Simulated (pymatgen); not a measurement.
# KBF₄ seen with X-rays and with neutrons

KBF₄ in the triclinic space group P1, a = 5.092 Å, b = 5.135 Å, c = 5.298 Å, α = 97.0°, β = 116.0° and γ = 114.1° (computed by DFT). Both patterns were computed from this one structure by kinematic theory, for X-rays of 0.7749 Å and neutrons of 1.5402 Å (nuclear scattering alone). The axis d doesn’t depend on the wavelength, so lines of the same planes stand at the same place.

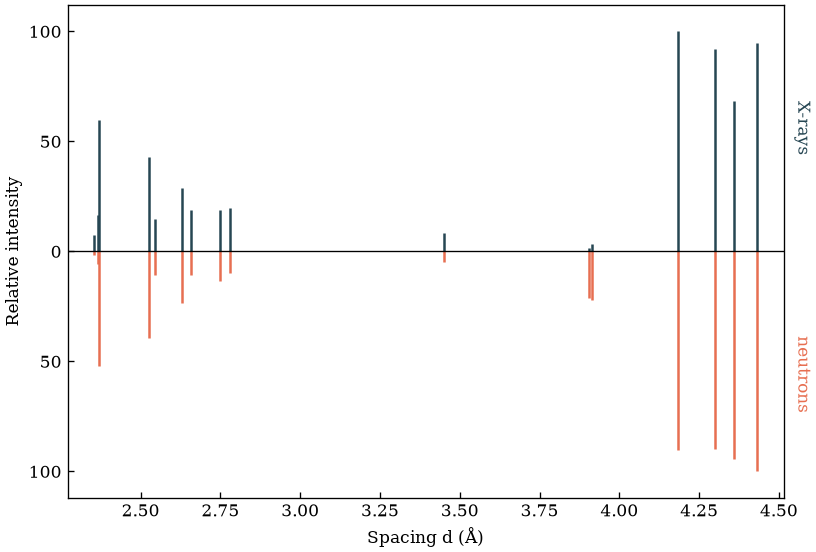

In the range that both cover, (11̄0) (d = 4.183 Å) is the strongest line with X-rays and (001) (d = 4.431 Å) with neutrons. (010) goes from 68 % with X-rays to 94 % with neutrons. X-rays scatter from electrons, so K with 19 of them outweighs B with 5, and the atoms' scattering falls off towards small d. Neutrons scatter from nuclei, without such a fall-off, and with scattering lengths that have nothing to do with the number of electrons: 3.7 fm for K, 5.7 fm for F and 5.3 fm for B. The X-ray pattern was computed with B factors of 1.5 to 1.7 Å², the neutron pattern with B factors of 1.5 to 1.9 Å². Both patterns are scaled to their strongest line in the range shown; lines under about 0.5 % are missing. The run says nothing on whether this crystal structure is the stable one.

What the underlying runs cost (pymatgen, KBF4), all on 1 thread of Arm Neoverse V1, shared host:

| run | wall time |
| --- | --- |
| X-ray powder pattern | 1.5 s |
| neutron powder pattern | 1.5 s |
